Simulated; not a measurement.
# Single-point calculation of Cs2RbScBr6

System: Cs2RbScBr6 (Fm-3m, 10 atoms in the cell).
Method: DFT r2SCAN, scalar-relativistic, plane waves, PAW, no spin polarisation.

The structure derives from a Materials Project entry.

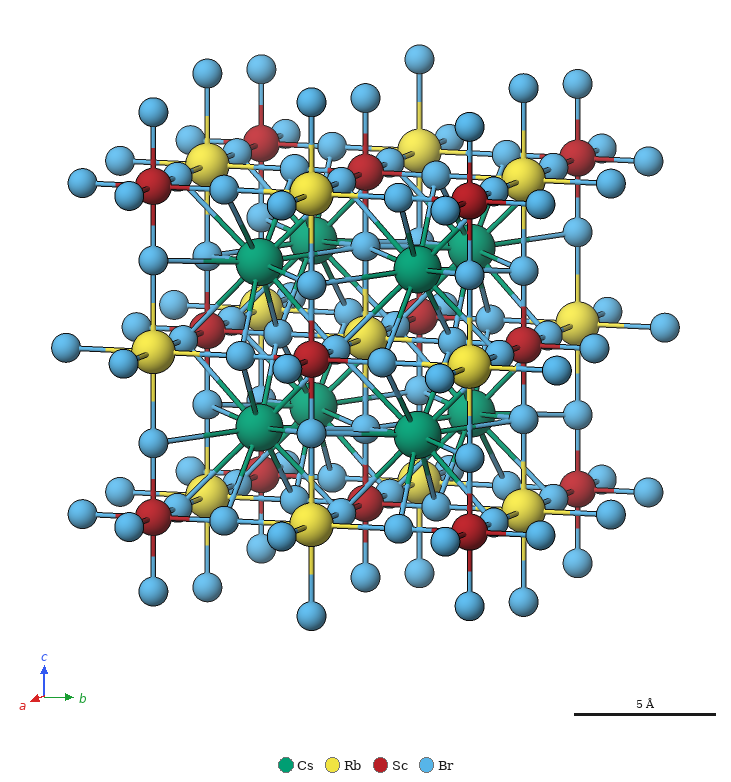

Figure 1. The input geometry (ball-and-stick view of the cell 4 times as large as that of the calculation, set on its symmetry axes, seen slightly off an axis; bonded neighbours outside the cell are drawn too). An atom can appear more than once, as a periodic image. Near neighbours in the periodic cell (some may lie outside the picture): Cs has 12 Br at 4.22 Å; Rb has 6 Br at 3.28 Å; Sc has 6 Br at 2.66 Å; Br has 4 Cs at 4.22 Å, 1 Rb at 3.28 Å and 1 Sc at 2.66 Å.

**The input**
```yaml
crystal:
  lattice:
    - [0.0, 5.948368, 5.948368]
    - [5.948368, 0.0, 5.948368]
    - [5.948368, 5.948368, 0.0]
  atoms:
    - { symbol: Cs, position: [0.75, 0.75, 0.75] }
    - { symbol: Cs, position: [0.25, 0.25, 0.25] }
    - { symbol: Rb, position: [0.5, 0.5, 0.5] }
    - { symbol: Sc, position: [0.0, 0.0, 0.0] }
    - { symbol: Br, position: [0.776027, 0.223973, 0.223973] }
    - { symbol: Br, position: [0.223973, 0.223973, 0.776027] }
    - { symbol: Br, position: [0.223973, 0.776027, 0.776027] }
    - { symbol: Br, position: [0.223973, 0.776027, 0.223973] }
    - { symbol: Br, position: [0.776027, 0.223973, 0.776027] }
    - { symbol: Br, position: [0.776027, 0.776027, 0.223973] }
basis:
  ecutwfc: 500
  fft_grid_basis: typed
kpoints:
  mp_grid: { grid: [4, 4, 4] }
hamiltonian:
  xc: r2scan
  pseudopotentials: { kind: paw }
scf:
  occupations: { method: gaussian, width: 0.05 }
output:
  forces: true
  stress: true
  eigenvalues: true
  bader: true
  write_density: true
  volumetric_format: npy
  elf: true
```

Launch command:
```bash
dft run input.yaml --threads 2 --pin off --max-ram 4096MiB --backend cpu --events-out ev --progress --plain --runs-dir out
```

**Output**
```
Engine: dft, aarch64-unknown-linux-gnu
Pseudopotentials: kind: paw
Pseudopotential: Cs, paw, valence charge 9, recommended cutoff 500 eV (meta_gga), Cs.paw
Pseudopotential: Rb, paw, valence charge 9, recommended cutoff 500 eV (meta_gga), Rb.paw
Pseudopotential: Sc, paw, valence charge 11, recommended cutoff 500 eV (meta_gga), Sc.paw
Pseudopotential: Br, paw, valence charge 7, recommended cutoff 500 eV (meta_gga), Br.paw
Functional definition: r2SCAN
  parameter k0 = 0.174
  parameter k1 = 0.065
  parameter a1 = 4.9479
  exchange = r2scan_x(k0 = k0, k1 = k1, a1 = a1)
  correlation = r2scan_c
Crystal: 10 atoms, lattice volume = 420.943 Å³
Basis set: ecut = 500 eV, 10777 PW (Γ), exchange–correlation on 256×256×256 points (64 copies of the dense FFT grid, shifted against one another)
Bands: 50, of which v1, the nominal top of the filled ones, is band 40 counted from 1 (39 counted from 0)
Symmetry: 48 space group operations
Space group: Fm-3m (ITA 225), of the structure as read, at distance tolerance 7.5e-5 Å
k-points: 8 of 64
Non-local potential: Cs, projectors of the file, l = 0: 3, l = 1: 2, l = 2: 2, l = 3: 2
Non-local potential: Rb, projectors of the file, l = 0: 3, l = 1: 2, l = 2: 2
Non-local potential: Sc, projectors of the file, l = 0: 3, l = 1: 2, l = 2: 3, l = 3: 1
Non-local potential: Br, projectors of the file, l = 0: 2, l = 1: 2, l = 2: 2
PAW form: soft (Blöchl's): semilocal exchange-correlation on the pseudo side does not see the compensation charge
PAW frozen core: Cs, regenerated for the run's functional (the file was generated under x = pbe(κ = 0.804, μ = 0.2195149727645171), c = pbe(β = 0.06672455060314922))
PAW frozen core: Rb, regenerated for the run's functional (the file was generated under x = pbe(κ = 0.804, μ = 0.2195149727645171), c = pbe(β = 0.06672455060314922))
PAW frozen core: Sc, regenerated for the run's functional (the file was generated under x = pbe(κ = 0.804, μ = 0.2195149727645171), c = pbe(β = 0.06672455060314922))
PAW frozen core: Br, regenerated for the run's functional (the file was generated under x = pbe(κ = 0.804, μ = 0.2195149727645171), c = pbe(β = 0.06672455060314922))
PAW one-centre angular grid: Cs, 302 points (default); XC on 160 Gauss nodes
PAW one-centre angular grid: Rb, 302 points (default); XC on 160 Gauss nodes
PAW one-centre angular grid: Sc, 590 points (default); XC on 160 Gauss nodes
PAW one-centre angular grid: Br, 302 points (default); XC on 160 Gauss nodes
Initial density: superposition of atomic densities (neutral atoms: chi_scale 0, normalization atom), corrected by the library's trained network
Initial wavefunctions: pseudopotential atomic-orbital guess
Functional: x = r2scan, c = r2scan; τ floored in thin density (d = 2e-4 eV/Å³)
SCF iter   1: F=—  HF=-33567.866075 eV  |F-HF|=—  |Δ(HF+E_count)|=         —  Δρ=4.81e-3  dr2=2.07e-1  dr2_τ=2.39e-2  ethr=1.77e-3  ⟨swp⟩=11.1  Hψ=2011  notcnv=0  defer=3
preconditioner: auto → Resta (q_TF=auto, 2.069 Å⁻¹)  ε∞=2.8  [insulator: Δε(μ)=4.122 eV  Ē_g=10.820 eV  σ=0.050 eV  W_gap=1.00  n_scr=58 (ndim 8)  ℏωp=14.7 eV  f_vac=0.074  D(μ)=0.00/eV (n_scr^D=0)  ε∞_Penn≈2.8]
SCF iter   2: F=—  HF=-33567.893192 eV  |F-HF|=—  |Δ(HF+E_count)|=   2.71e-2  Δρ=1.44e-3  dr2=8.59e-3  dr2_τ=3.17e-3  ethr=2.59e-4  ⟨swp⟩=3.0  Hψ=861  notcnv=0  defer=37
SCF iter   3: F=—  HF=-33567.893797 eV  |F-HF|=—  |Δ(HF+E_count)|=   6.05e-4  Δρ=7.62e-4  dr2=2.11e-3  dr2_τ=1.63e-4  ethr=1.07e-5  ⟨swp⟩=2.0  Hψ=548  notcnv=0  defer=37
SCF iter   4: F=—  HF=-33567.893944 eV  |F-HF|=—  |Δ(HF+E_count)|=   1.47e-4  Δρ=2.00e-4  dr2=1.48e-4  dr2_τ=1.13e-5  ethr=2.63e-6  ⟨swp⟩=3.0  Hψ=751  notcnv=0  defer=37
SCF iter   5: F=—  HF=-33567.893986 eV  |F-HF|=—  |Δ(HF+E_count)|=   4.23e-5  Δρ=3.27e-5  dr2=5.01e-6  dr2_τ=3.28e-7  ethr=1.85e-7  ⟨swp⟩=2.0  Hψ=565  notcnv=0  defer=37
SCF iter   6: F=—  HF=-33567.894229 eV  |F-HF|=—  |Δ(HF+E_count)|=   2.43e-4  Δρ=5.59e-6  dr2=1.62e-7  dr2_τ=9.17e-9  ethr=6.27e-9  ⟨swp⟩=2.0  Hψ=712  notcnv=0  defer=37
SCF iter   7: F=-33567.894229 eV  HF=-33567.894229 eV  |F-HF|=4.26e-9  |Δ(HF+E_count)|=   2.07e-7  Δρ=9.14e-7  dr2=7.62e-9  dr2_τ=4.09e-10  ethr=1.25e-10  ⟨swp⟩=14.1  Hψ=2086  notcnv=0
SCF 1 converged in 7 iterations: F = -33567.894229 eV  dr2 = 7.62e-9
  greatest PAW one-centre occupation: 0.998 electrons in one spin orbital (limit 2), on the Sc atom at site 3 (counted from 0), in its partial waves of l = 0
```

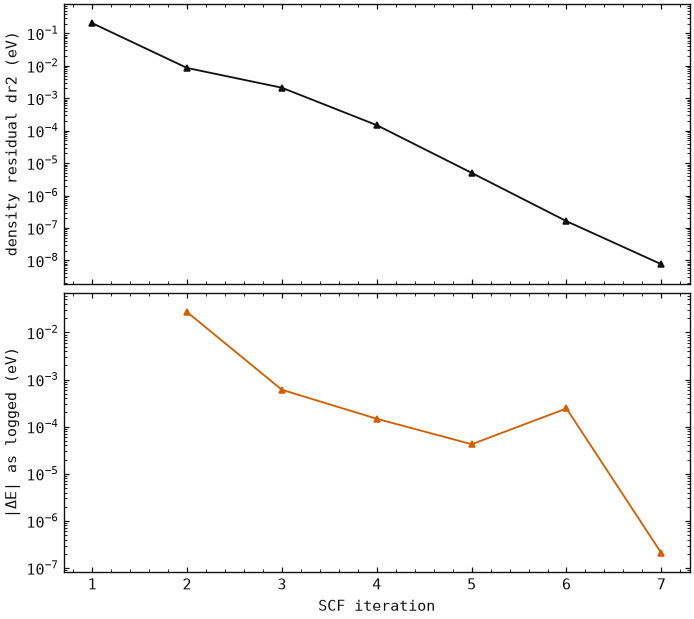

Figure 2. Convergence of the self-consistent field: density residual dr2 and size of the energy change against the SCF iteration. The residual falls at every step.

```
SCF converged after 7 iterations
Free energy (F): -33567.894229 eV
Harris-Foulkes:  -33567.894229 eV  (|F-HF|=4.26e-9)
Internal energy: -33567.894229 eV  (E = F + TS)
E sigma→0 (E₀):  -33567.894229 eV
Fermi energy:    2.958608 eV
--- Per-component energies (eV) ---
  E_band       = -653.195492
  E_kinetic    = 1542.993141
  E_local      = -4224.164302  (includes V_loc(G=0)·N_el)
  E_nonlocal   = 727.920103
  E_hartree    = 1377.431599
  E_xc         = -2058.956675
  E_vxc        = -1262.237120  (∫ρ·V_xc dr)
  E_paw        = -27404.683000  (= ΣΔE_a)
  E_vpaw       = -259.693236  (= ΣTr[D̂ρ^β])
  E_aug_tail   = 0.000003  (compensation charges beyond the density's cutoff)
  E_vtau       = 67.121359  (kinetic-family band-sum trace: ∫τ·v_τ [+ j·A + Jᵃ·Aᵃ] dr)
  E_ewald      = -3527.200275
  E_core_change = -1.234823  (= ΣΔE_core)
  E_smearing   = -0.000000  (= −TS)
  E_closure    = 0.000000  (closes the sum)
  Σ components = -33567.894229   (vs F -33567.894229, Δ=0.00e0)
--- Forces (eV/Å), atoms counted from 1 ---
  atom   1  Cs     0.00000000     0.00000000     0.00000000
  atom   2  Cs     0.00000000    -0.00000000     0.00000000
  atom   3  Rb     0.00000000    -0.00000000     0.00000000
  atom   4  Sc     0.00000000    -0.00000000     0.00000000
  atom   5  Br    -0.04122601    -0.00000000    -0.00000000
  atom   6  Br    -0.00000000    -0.00000000    -0.04122601
  atom   7  Br     0.04122601     0.00000000     0.00000000
  atom   8  Br     0.00000000    -0.04122601     0.00000000
  atom   9  Br    -0.00000000     0.04122601     0.00000000
  atom  10  Br    -0.00000000     0.00000000     0.04122601
  max |Σ_I F_I| component: 4.34e-18 eV/Å
--- Stress (GPa, compression-positive) ---
       -0.639618       0.000000       0.000000
       -0.000000      -0.639618      -0.000000
       -0.000000       0.000000      -0.639618
  P = ⅓ Tr σ = -0.6396 GPa (-6.396 kbar)
--- Band table (eV; the first three rows and the last of 8) ---
  k-point 0: bands = ["-49.7087", "-27.2952", "-27.2952", "-27.2952", "-24.4626", "-19.4813", "-19.4791", "-12.3822", "-12.0845", "-12.0845", "-12.0845", "-12.0094", "-12.0094", "-8.0375", "-8.0375", "-8.0375", "-5.9373", "-5.9373", "-5.9373", "-5.9060", "-5.9060", "-5.9060", "-1.6571", "-0.5623", "-0.5623", "-0.5623", "-0.5032", "-0.5032", "-0.5032", "-0.4774", "-0.4774", "0.5483", "0.5483", "0.5483", "0.8144", "0.8144", "0.8144", "1.1083", "1.1083", "1.1083", "4.8348", "4.8348", "4.8348", "5.9941", "6.1270", "6.1270", "7.2586", "7.2586", "7.7421", "7.7421"]
  k-point 1: bands = ["-49.7087", "-27.2952", "-27.2952", "-27.2952", "-24.4626", "-19.4810", "-19.4794", "-12.3829", "-12.0856", "-12.0741", "-12.0741", "-12.0208", "-12.0208", "-8.0434", "-8.0363", "-8.0363", "-5.9294", "-5.9294", "-5.9197", "-5.9071", "-5.9071", "-5.8990", "-1.5227", "-0.6685", "-0.5570", "-0.5570", "-0.5058", "-0.4632", "-0.4632", "-0.4243", "-0.4243", "0.4528", "0.4528", "0.5635", "0.5928", "0.7585", "0.7585", "1.0215", "1.0215", "1.0530", "4.8674", "4.8936", "4.8936", "6.1691", "6.1691", "6.4637", "7.5497", "7.5497", "7.6774", "8.0116"]
  k-point 2: bands = ["-49.7087", "-27.2952", "-27.2952", "-27.2952", "-24.4626", "-19.4801", "-19.4801", "-12.3836", "-12.0866", "-12.0512", "-12.0512", "-12.0447", "-12.0447", "-8.0494", "-8.0350", "-8.0350", "-5.9158", "-5.9158", "-5.9138", "-5.9138", "-5.8981", "-5.8956", "-1.3420", "-0.8101", "-0.5473", "-0.5473", "-0.4869", "-0.4288", "-0.4288", "-0.3509", "-0.3509", "0.2946", "0.3354", "0.3354", "0.6512", "0.7151", "0.7151", "0.9300", "0.9300", "0.9840", "4.8952", "4.9467", "4.9467", "6.2159", "6.2159", "7.3281", "7.3398", "8.0703", "8.0703", "8.1893"]
  k-point 7: bands = ["-49.7087", "-27.2952", "-27.2952", "-27.2952", "-24.4626", "-19.4801", "-19.4801", "-12.3654", "-12.0877", "-12.0877", "-12.0720", "-12.0314", "-12.0238", "-8.0398", "-8.0356", "-8.0356", "-5.9114", "-5.9084", "-5.9084", "-5.9079", "-5.8964", "-5.8948", "-1.4042", "-0.7594", "-0.5322", "-0.5095", "-0.5095", "-0.4553", "-0.4553", "-0.4201", "-0.2989", "0.4221", "0.4221", "0.4694", "0.5744", "0.5744", "0.6006", "0.7488", "0.9547", "0.9547", "4.9228", "4.9228", "5.0291", "5.8756", "6.1838", "7.9484", "7.9484", "8.1763", "8.2688", "8.4407"]
--- Bader charges: 10 sites ---
  site symbol  charge [e]  shift [e]
     0     Cs      0.9037     0.0000
     1     Cs      0.9037     0.0000
     2     Rb      0.8408     0.0000
     3     Sc      1.9498     0.0005
     4     Br     -0.7663     0.0001
     5     Br     -0.7663     0.0001
     6     Br     -0.7663     0.0001
     7     Br     -0.7663     0.0001
     8     Br     -0.7663     0.0001
     9     Br     -0.7663     0.0001
  estimated error of the sums over rays = 3.0e-4 e
```

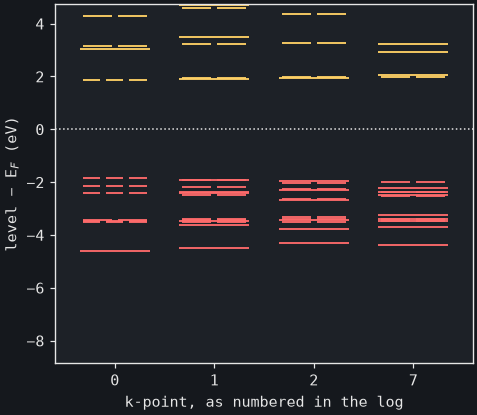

Figure 3. Kohn–Sham levels near the Fermi level (dotted) at the few k-points that the log prints; levels within 0.02 eV of each other stand side by side. Among these points the highest filled and lowest empty levels are 3.73 eV apart; the gap on the full mesh, 3.70 eV, has an edge at a point that isn't printed.

**Key numbers**

```tsv
quantity	value
outcome	converged
space group (tolerance 0.01 Å)	Fm-3m (225)
electrons treated	80
free energy	−33567.8942 eV
Fermi energy	2.959 eV
gap on the k-point mesh	3.70 eV
pressure	−0.64 GPa
largest force (length of the vector)	0.041 eV/Å
hardware	2 threads of Arm Neoverse N1, 98 GiB of memory available, shared host
wall time	74 s (CPU time 2.4 min)
peak memory	1.9 GiB
```
